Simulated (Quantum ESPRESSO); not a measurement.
# Phonon dispersion of MgO

Periclase (MgO) in the cubic space group Fm3̄m, a = 4.160 Å. Frequencies computed with LDA in Quantum ESPRESSO by density-functional perturbation theory on 4 × 4 × 4 wavevectors, at the computed lattice constants. The density of states is smoothed a little.

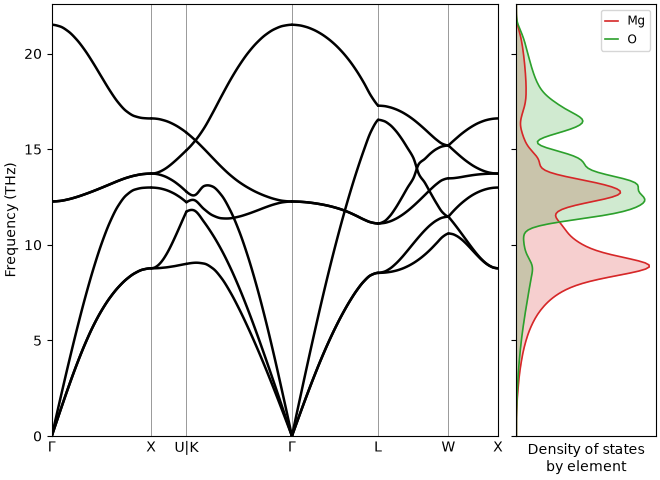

Six branches are drawn, three for each of the two atoms of the primitive cell. In the lowest 30 % of the frequency range Mg has 67 % of the density of states, in the highest quarter O has 79 %. The slopes of the acoustic branches next to Γ give speeds of sound towards X of 6.4 km/s for the two transverse waves and 9.5 km/s for the longitudinal one.

| point | frequencies (THz) |
| --- | --- |
| Γ | 0.00 (3×), 12.26 (2×), 21.51 |
| X | 8.77 (2×), 12.99, 13.72 (2×), 16.61 |
| U, K | 9.00, 11.74, 12.23, 12.78, 14.94, 15.87 |
| L | 8.53 (2×), 11.11 (2×), 16.54, 17.27 |
| W | 10.59, 11.47 (2×), 13.48, 15.19 (2×) |

Wall times in the study that this comes from, which may hold more runs than are used here (LDA, MgO, 2 atoms, k-mesh 12×12×12, cutoff 92 Ry), on shared hosts:

| program | run | q-mesh | hardware | wall time |
| --- | --- | --- | --- | --- |
| Quantum ESPRESSO's pw.x | SCF | – | 4 MPI ranks of Arm Neoverse V1 | 8 s |
| Quantum ESPRESSO's ph.x | phonons by linear response | 4×4×4 | 4 MPI ranks of Arm Neoverse V1 | 62 min |
| Quantum ESPRESSO's matdyn.x | phonon dispersion | 4×4×4 | 1 thread of Arm Neoverse V1 | 0.49 s |

Each time is that of one step. Some steps read the files of earlier runs, which need not all be listed here.

[This study's Quantum ESPRESSO runs used version 7.5.]
